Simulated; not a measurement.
# Run report: C2H5F2N, molecular dynamics (part 1 of 2)

C2H5F2N, SMILES CC(N)(F)F, computed with RKS revPBE-d3bj/def2-SVP.

The geometry comes from this level: PBE0-D4/def2-TZVP. Figures and captions count atoms from 1; the log counts them from 0 in places.

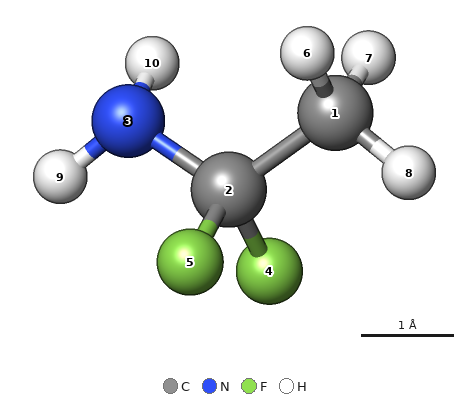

The structure as given in the input (ball-and-stick view, seen at a tilt; atoms are numbered from 1 in the order of the input).

## Summary

```csv
quantity,value
outcome,finished
mean temperature over the second half,255 K
trajectory,"30 steps, 15 fs"
ensemble,nvt_nose_hoover
temperature in the input,500 K
time step,0.5 fs
potential energy (last step),−9070.1339 eV
mean-field energy (last step),−9069.7258 eV
dispersion energy (last step),−0.4081 eV
SCF solution under orbital rotations (last step),stable
largest force (length of the vector) (last step),1.994 eV/Å
dipole moment (last step),1.91 D
hardware,"4 threads of Intel Xeon, 15 GiB of memory available, shared host"
wall time,12 s (CPU time 43 s)
peak memory,0.2 GiB
```

## Notes

So short a trajectory is not equilibrated. The temperature stays far from the 500 K of the thermostat over the second half: the run isn't equilibrated.

## The input
```yaml
crystal:
  periodic: [false, false, false]
  atoms:
    - {symbol: C, position_ang: [-1.142073, -0.066752, 0.139680]}
    - {symbol: C, position_ang: [0.245937, 0.100856, -0.413116]}
    - {symbol: N, position_ang: [1.236166, 0.234069, 0.574455]}
    - {symbol: F, position_ang: [0.505411, -0.957643, -1.269722]}
    - {symbol: F, position_ang: [0.305678, 1.199173, -1.213900]}
    - {symbol: H, position_ang: [-1.398525, 0.797744, 0.750036]}
    - {symbol: H, position_ang: [-1.197368, -0.970113, 0.748324]}
    - {symbol: H, position_ang: [-1.845365, -0.155839, -0.687178]}
    - {symbol: H, position_ang: [2.153976, 0.309838, 0.153978]}
    - {symbol: H, position_ang: [1.219461, -0.542433, 1.220344]}
basis:
  gaussian: {orbitals: def2-SVP}
hamiltonian: {xc: {name: revPBE}, dispersion: d3bj}
md: {timestep: 0.5 fs, n_steps: 30, ensemble: nvt_nose_hoover, temperature: 500, initial_velocities: maxwell_boltzmann, seed: 830}
```

Launch command:
```bash
dft run in.yaml --threads 4 --pin off --events-out ev --progress --plain --max-ram 10444MiB
```

## Output
```
Functional definition: revPBE
  name "revPBE"
  cite "Zhang & Yang, Phys. Rev. Lett. 80, 890 (1998) doi:10.1103/PhysRevLett.80.890"
  cite "Perdew, Burke & Ernzerhof, Phys. Rev. Lett. 77, 3865 (1996) doi:10.1103/PhysRevLett.77.3865"
  parameter kappa = 1.245
  parameter beta = 0.06672455060314922
  exchange = pbe_x(kappa = kappa, mu = beta*pi^2/3)
  correlation = pbe_c(beta = beta)
1074 factors; their error is unknown
mean field evaluation 1: about -9060.9418 eV, gradient 6.6e1 eV
mean field evaluation 2: about -9051.0721 eV, gradient 9.1e1 eV
mean field evaluation 4: about -9069.9226 eV, gradient 4.7e0 eV
mean field evaluation 8: about -9069.8888 eV, gradient 3.0e-1 eV
mean field evaluation 16: about -9069.8890 eV, gradient 7.1e-5 eV
mean field -9069.88900313 eV, -333.3122730735 hartree, gradient 7.1e-5 eV, S^2 0.000000; 0 other end points of the search recorded, 0 dependent functions left out
the calculation of the forces begins
reference -9069.88903677 eV, -333.3122743098 hartree; 21, 21 occupied and 74, 74 virtual orbitals, 1074 factors
md step     0: t =     0.00 fs  T =   500.0 K  F+E_penalty+E_count = -9070.30947712 eV  E_kin = 0.517040 eV  conserved = -9069.79243712 eV  (27 SCF iters)
these checks for a lower state are left out or cut short: starts, cluster_reference, orbital_swaps, neighbouring_geometries, increment
1074 factors; their error is unknown
mean field -9069.88009868 eV, -333.3119458408 hartree, gradient 2.0e-5 eV, S^2 0.000000; 0 other end points of the search recorded, 0 dependent functions left out
the calculation of the forces begins
reference -9069.88013248 eV, -333.3119470832 hartree; 21, 21 occupied and 74, 74 virtual orbitals, 1074 factors
md step     1: t =     0.50 fs  T =   490.9 K  F+E_penalty+E_count = -9070.29982250 eV  E_kin = 0.507635 eV  conserved = -9069.79218792 eV  (29 SCF iters)
[... from here on the SCF iterations and repeated set-up lines of each step are left out, up to the last step ...]
md step     2: t =     1.00 fs  T =   460.2 K  F+E_penalty+E_count = -9070.26728521 eV  E_kin = 0.475866 eV  conserved = -9069.79141975 eV  (29 SCF iters)
md step     3: t =     1.50 fs  T =   418.7 K  F+E_penalty+E_count = -9070.22342310 eV  E_kin = 0.432920 eV  conserved = -9069.79050607 eV  (29 SCF iters)
md step     4: t =     2.00 fs  T =   379.2 K  F+E_penalty+E_count = -9070.18203824 eV  E_kin = 0.392161 eV  conserved = -9069.78988598 eV  (29 SCF iters)
md step     5: t =     2.50 fs  T =   350.9 K  F+E_penalty+E_count = -9070.15264323 eV  E_kin = 0.362876 eV  conserved = -9069.78978510 eV  (30 SCF iters)
md step     6: t =     3.00 fs  T =   335.5 K  F+E_penalty+E_count = -9070.13699973 eV  E_kin = 0.346926 eV  conserved = -9069.79010645 eV  (30 SCF iters)
md step     7: t =     3.50 fs  T =   328.6 K  F+E_penalty+E_count = -9070.13034737 eV  E_kin = 0.339828 eV  conserved = -9069.79057107 eV  (29 SCF iters)
md step     8: t =     4.00 fs  T =   323.5 K  F+E_penalty+E_count = -9070.12542609 eV  E_kin = 0.334562 eV  conserved = -9069.79094082 eV  (29 SCF iters)
md step     9: t =     4.50 fs  T =   314.4 K  F+E_penalty+E_count = -9070.11612328 eV  E_kin = 0.325106 eV  conserved = -9069.79112425 eV  (30 SCF iters)
md step    10: t =     5.00 fs  T =   297.9 K  F+E_penalty+E_count = -9070.09908544 eV  E_kin = 0.308087 eV  conserved = -9069.79114001 eV  (30 SCF iters)
md step    11: t =     5.50 fs  T =   273.5 K  F+E_penalty+E_count = -9070.07368159 eV  E_kin = 0.282833 eV  conserved = -9069.79102853 eV  (30 SCF iters)
md step    12: t =     6.00 fs  T =   242.7 K  F+E_penalty+E_count = -9070.04152504 eV  E_kin = 0.250946 eV  conserved = -9069.79080017 eV  (29 SCF iters)
md step    13: t =     6.50 fs  T =   209.0 K  F+E_penalty+E_count = -9070.00631178 eV  E_kin = 0.216129 eV  conserved = -9069.79044521 eV  (30 SCF iters)
md step    14: t =     7.00 fs  T =   178.1 K  F+E_penalty+E_count = -9069.97384410 eV  E_kin = 0.184160 eV  conserved = -9069.78998785 eV  (30 SCF iters)
md step    15: t =     7.50 fs  T =   156.9 K  F+E_penalty+E_count = -9069.95147870 eV  E_kin = 0.162287 eV  conserved = -9069.78953777 eV  (30 SCF iters)
md step    16: t =     8.00 fs  T =   152.2 K  F+E_penalty+E_count = -9069.94629928 eV  E_kin = 0.157403 eV  conserved = -9069.78928560 eV  (30 SCF iters)
md step    17: t =     8.50 fs  T =   167.5 K  F+E_penalty+E_count = -9069.96215750 eV  E_kin = 0.173180 eV  conserved = -9069.78941824 eV  (30 SCF iters)
md step    18: t =     9.00 fs  T =   200.6 K  F+E_penalty+E_count = -9069.99689293 eV  E_kin = 0.207407 eV  conserved = -9069.78999165 eV  (30 SCF iters)
md step    19: t =     9.50 fs  T =   243.1 K  F+E_penalty+E_count = -9070.04159873 eV  E_kin = 0.251336 eV  conserved = -9069.79085459 eV  (30 SCF iters)
md step    20: t =    10.00 fs  T =   282.4 K  F+E_penalty+E_count = -9070.08302753 eV  E_kin = 0.292041 eV  conserved = -9069.79168673 eV  (31 SCF iters)
md step    21: t =    10.50 fs  T =   306.8 K  F+E_penalty+E_count = -9070.10852605 eV  E_kin = 0.317218 eV  conserved = -9069.79213604 eV  (31 SCF iters)
md step    22: t =    11.00 fs  T =   309.8 K  F+E_penalty+E_count = -9070.11140384 eV  E_kin = 0.320389 eV  conserved = -9069.79198339 eV  (29 SCF iters)
md step    23: t =    11.50 fs  T =   294.0 K  F+E_penalty+E_count = -9070.09420695 eV  E_kin = 0.304051 eV  conserved = -9069.79126755 eV  (29 SCF iters)
md step    24: t =    12.00 fs  T =   269.8 K  F+E_penalty+E_count = -9070.06801174 eV  E_kin = 0.278953 eV  conserved = -9069.79031003 eV  (29 SCF iters)
md step    25: t =    12.50 fs  T =   250.7 K  F+E_penalty+E_count = -9070.04747317 eV  E_kin = 0.259280 eV  conserved = -9069.78957991 eV  (29 SCF iters)
md step    26: t =    13.00 fs  T =   247.4 K  F+E_penalty+E_count = -9070.04375597 eV  E_kin = 0.255852 eV  conserved = -9069.78942721 eV  (29 SCF iters)
md step    27: t =    13.50 fs  T =   262.1 K  F+E_penalty+E_count = -9070.05927739 eV  E_kin = 0.271075 eV  conserved = -9069.78987208 eV  (30 SCF iters)
md step    28: t =    14.00 fs  T =   288.7 K  F+E_penalty+E_count = -9070.08730153 eV  E_kin = 0.298501 eV  conserved = -9069.79063497 eV  (30 SCF iters)
md step    29: t =    14.50 fs  T =   315.9 K  F+E_penalty+E_count = -9070.11600275 eV  E_kin = 0.326665 eV  conserved = -9069.79135930 eV  (31 SCF iters)
these checks for a lower state are left out or cut short: starts, cluster_reference, orbital_swaps, neighbouring_geometries, increment
1074 factors; their error is unknown
mean field -9069.72580251 eV, -333.3062755613 hartree, gradient 2.6e-5 eV, S^2 0.000000; 0 other end points of the search recorded, 0 dependent functions left out
the calculation of the forces begins
reference -9069.72583718 eV, -333.3062768354 hartree; 21, 21 occupied and 74, 74 virtual orbitals, 1074 factors
1074 factors; their error is unknown
mean field evaluation 256: about -9049.7664 eV, gradient 9.4e1 eV
mean field -9069.72580251 eV, -333.3062755613 hartree, gradient 2.6e-5 eV, S^2 0.000000; 1 other end points of the search recorded, 0 dependent functions left out
the calculation of the forces begins
reference -9069.72583718 eV, -333.3062768354 hartree; 21, 21 occupied and 74, 74 virtual orbitals, 1074 factors
md step    30: t =    15.00 fs  T =   332.9 K  F+E_penalty+E_count = -9070.13385474 eV  E_kin = 0.344278 eV  conserved = -9069.79180602 eV  (47 SCF iters)
```

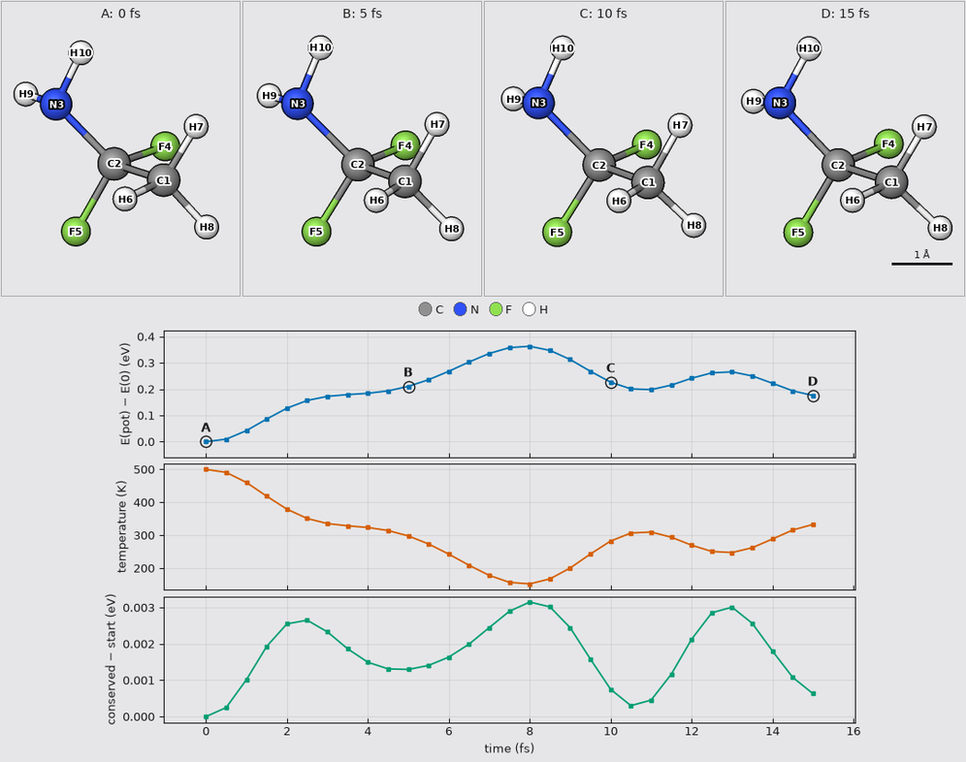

Frames of the molecular dynamics (ball-and-stick, seen at a tilt) above the curves, on which the letters mark them. The trajectory kept here has 31 frames over 15 fs. The temperature starts at 500 K, ranges from 152 to 500 K and averages 255 K over the second half. The potential energy ends 0.176 eV above its first value. The conserved quantity stays within 0.0032 eV. After an unweighted best fit of the last frame on the first, the root-mean-square displacement is 0.11 Å.

```
Total energy: -9070.13388941 eV, -333.3212724783 hartree
Atom 0 at    -1.251189    -0.068318     0.177925 Å, force     1.058173    -0.172811    -1.681058 eV/Å
Atom 1 at     0.216658     0.122388    -0.395598 Å, force     0.066641    -0.421835    -0.577177 eV/Å
Atom 2 at     1.270229     0.222412     0.569906 Å, force    -0.128837    -0.070016    -0.122074 eV/Å
Atom 3 at     0.549486    -0.977175    -1.264073 Å, force    -0.839105     0.323974     0.264908 eV/Å
Atom 4 at     0.334480     1.228565    -1.237798 Å, force    -0.490006    -0.412495     0.635287 eV/Å
Atom 5 at    -1.509310     0.796867     0.814143 Å, force    -0.116109    -0.065102    -0.044438 eV/Å
Atom 6 at    -1.243266    -1.011542     0.739661 Å, force    -0.025609    -0.126985     0.430297 eV/Å
Atom 7 at    -1.991401    -0.244563    -0.677777 Å, force     0.794754     0.523206     0.768257 eV/Å
Atom 8 at     2.124858     0.321536    -0.019966 Å, force    -0.258244    -0.049336     0.541803 eV/Å
Atom 9 at     1.353490    -0.684879     1.072142 Å, force    -0.061659     0.471402    -0.215806 eV/Å
Dipole moment:    -0.042839    -0.219862     0.327960 e Å
```

## Trajectory as extended XYZ (Å, eV, eV/Å), 31 frames, from step=0 to step=30
```
10
Properties=species:S:1:pos:R:3:forces:R:3 step=0 time_fs=0.0 energy=-9070.30948 temperature=500.0
C    -1.1421   -0.0668    0.1397    0.0239  -0.0031   0.0608
C     0.2459    0.1009   -0.4131    0.0335  -0.0176   0.1370
N     1.2362    0.2341    0.5745   -0.1602   0.5326   0.4507
F     0.5054   -0.9576   -1.2697    0.1219  -0.7610  -0.5319
F     0.3057    1.1992   -1.2139   -0.0104   0.7980  -0.5072
H    -1.3985    0.7977    0.7500   -0.1719   0.4288   0.3255
H    -1.1974   -0.9701    0.7483   -0.0731  -0.4563   0.3154
H    -1.8454   -0.1558   -0.6872   -0.3735  -0.0472  -0.4054
H     2.1540    0.3098    0.1540    0.5613   0.0027  -0.2440
H     1.2195   -0.5424    1.2203    0.0485  -0.4770   0.3992
10
Properties=species:S:1:pos:R:3:forces:R:3 step=1 time_fs=0.5 energy=-9070.29982 temperature=490.9
C    -1.1446   -0.0635    0.1432   -0.1394  -0.4372  -0.8439
C     0.2428    0.0978   -0.4161    0.1442   0.1942   0.3406
N     1.2368    0.2337    0.5740    0.0754   0.3189   0.4905
F     0.5076   -0.9567   -1.2683    0.0621  -0.8185  -0.5758
F     0.3070    1.1998   -1.2143   -0.0299   0.7469  -0.4963
H    -1.4199    0.7757    0.7503   -0.2274   0.9836   0.6483
H    -1.1918   -0.9630    0.7446   -0.1068  -0.7154   0.4423
H    -1.8565   -0.1580   -0.6947   -0.0635  -0.0311  -0.0405
H     2.1585    0.3079    0.1441    0.2740  -0.0128  -0.1221
H     1.2331   -0.5509    1.2227    0.0113  -0.2287   0.1569
10
Properties=species:S:1:pos:R:3:forces:R:3 step=2 time_fs=1.0 energy=-9070.26728 temperature=460.2
C    -1.1471   -0.0603    0.1465   -0.2806  -0.8499  -1.6388
C     0.2397    0.0948   -0.4190    0.2538   0.4093   0.5370
N     1.2375    0.2333    0.5737    0.3326   0.0937   0.5302
F     0.5098   -0.9558   -1.2670    0.0016  -0.8742  -0.6189
F     0.3084    1.2005   -1.2148   -0.0492   0.6909  -0.4822
H    -1.4417    0.7560    0.7521   -0.2853   1.4608   0.9297
H    -1.1865   -0.9576    0.7420   -0.1344  -0.9192   0.5304
H    -1.8678   -0.1602   -0.7023    0.2209  -0.0148   0.2947
H     2.1636    0.3060    0.1339   -0.0273  -0.0296   0.0114
H     1.2468   -0.5600    1.2254   -0.0323   0.0329  -0.0934
10
Properties=species:S:1:pos:R:3:forces:R:3 step=3 time_fs=1.5 energy=-9070.22342 temperature=418.7
C    -1.1496   -0.0573    0.1495   -0.4130  -1.1869  -2.2306
C     0.2366    0.0919   -0.4219    0.3631   0.6245   0.7243
N     1.2383    0.2330    0.5735    0.5782  -0.1177   0.5578
F     0.5120   -0.9550   -1.2658   -0.0586  -0.9274  -0.6607
F     0.3097    1.2013   -1.2153   -0.0685   0.6306  -0.4653
H    -1.4643    0.7397    0.7561   -0.3147   1.7860   1.1141
H    -1.1816   -0.9544    0.7406   -0.1559  -1.0423   0.5671
H    -1.8786   -0.1624   -0.7091    0.4606  -0.0006   0.5771
H     2.1687    0.3040    0.1238   -0.3094  -0.0439   0.1413
H     1.2604   -0.5689    1.2278   -0.0818   0.2776  -0.3250
10
Properties=species:S:1:pos:R:3:forces:R:3 step=4 time_fs=2.0 energy=-9070.18204 temperature=379.2
C    -1.1523   -0.0545    0.1520   -0.5593  -1.4074  -2.5553
C     0.2337    0.0891   -0.4245    0.4723   0.8360   0.9009
N     1.2391    0.2326    0.5733    0.7858  -0.2966   0.5650
F     0.5142   -0.9544   -1.2647   -0.1176  -0.9769  -0.7006
F     0.3110    1.2022   -1.2159   -0.0881   0.5670  -0.4455
H    -1.4876    0.7278    0.7628   -0.2836   1.9067   1.1573
H    -1.1770   -0.9537    0.7405   -0.1723  -1.0686   0.5462
H    -1.8882   -0.1647   -0.7146    0.6461   0.0100   0.7947
H     2.1731    0.3019    0.1139   -0.5477  -0.0528   0.2553
H     1.2738   -0.5772    1.2295   -0.1355   0.4827  -0.5180
10
Properties=species:S:1:pos:R:3:forces:R:3 step=5 time_fs=2.5 energy=-9070.15264 temperature=350.9
C    -1.1551   -0.0520    0.1540   -0.7355  -1.5005  -2.5940
C     0.2308    0.0865   -0.4270    0.5811   1.0397   1.0656
N     1.2401    0.2322    0.5733    0.9365  -0.4309   0.5474
F     0.5163   -0.9538   -1.2636   -0.1745  -1.0215  -0.7376
F     0.3123    1.2032   -1.2165   -0.1081   0.5007  -0.4230
H    -1.5116    0.7204    0.7723   -0.1715   1.8128   1.0437
H    -1.1728   -0.9555    0.7418   -0.1855  -0.9955   0.4699
H    -1.8964   -0.1669   -0.7182    0.7739   0.0162   0.9435
H     2.1761    0.2997    0.1047   -0.7257  -0.0545   0.3446
H     1.2869   -0.5844    1.2300   -0.1908   0.6336  -0.6598
10
Properties=species:S:1:pos:R:3:forces:R:3 step=6 time_fs=3.0 energy=-9070.13700 temperature=335.5
C    -1.1580   -0.0498    0.1556   -0.9383  -1.4880  -2.3758
C     0.2280    0.0841   -0.4293    0.6881   1.2318   1.2175
N     1.2412    0.2318    0.5733    1.0187  -0.5136   0.5035
F     0.5185   -0.9534   -1.2627   -0.2288  -1.0601  -0.7708
F     0.3136    1.2042   -1.2172   -0.1286   0.4326  -0.3980
H    -1.5360    0.7173    0.7843    0.0209   1.5401   0.7926
H    -1.1691   -0.9597    0.7442   -0.1972  -0.8345   0.3479
H    -1.9026   -0.1691   -0.7196    0.8442   0.0179   1.0236
H     2.1774    0.2973    0.0964   -0.8342  -0.0480   0.4032
H     1.2995   -0.5900    1.2289   -0.2448   0.7218  -0.7437
10
Properties=species:S:1:pos:R:3:forces:R:3 step=7 time_fs=3.5 energy=-9070.13035 temperature=328.6
C    -1.1611   -0.0480    0.1566   -1.1444  -1.4115  -1.9639
C     0.2254    0.0819   -0.4313    0.7909   1.4086   1.3562
N     1.2425    0.2312    0.5735    1.0259  -0.5413   0.4342
F     0.5206   -0.9532   -1.2618   -0.2805  -1.0911  -0.7989
F     0.3149    1.2053   -1.2180   -0.1495   0.3636  -0.3706
H    -1.5603    0.7180    0.7982    0.2725   1.1540   0.4503
H    -1.1658   -0.9660    0.7475   -0.2088  -0.6079   0.1954
H    -1.9069   -0.1713   -0.7185    0.8578   0.0150   1.0367
H     2.1768    0.2948    0.0890   -0.8692  -0.0327   0.4278
H     1.3115   -0.5939    1.2260   -0.2947   0.7433  -0.7671
10
Properties=species:S:1:pos:R:3:forces:R:3 step=8 time_fs=4.0 energy=-9070.12543 temperature=323.5
C    -1.1644   -0.0463    0.1572   -1.3190  -1.3129  -1.4330
C     0.2229    0.0800   -0.4331    0.8864   1.5671   1.4809
N     1.2440    0.2306    0.5737    0.9558  -0.5126   0.3417
F     0.5227   -0.9531   -1.2610   -0.3294  -1.1133  -0.8206
F     0.3161    1.2064   -1.2187   -0.1707   0.2944  -0.3409
H    -1.5840    0.7214    0.8131    0.5509   0.7255   0.0715
H    -1.1630   -0.9736    0.7512   -0.2211  -0.3434   0.0299
H    -1.9091   -0.1734   -0.7149    0.8155   0.0072   0.9846
H     2.1740    0.2923    0.0826   -0.8303  -0.0090   0.4162
H     1.3228   -0.5960    1.2212   -0.3380   0.6971  -0.7304
```
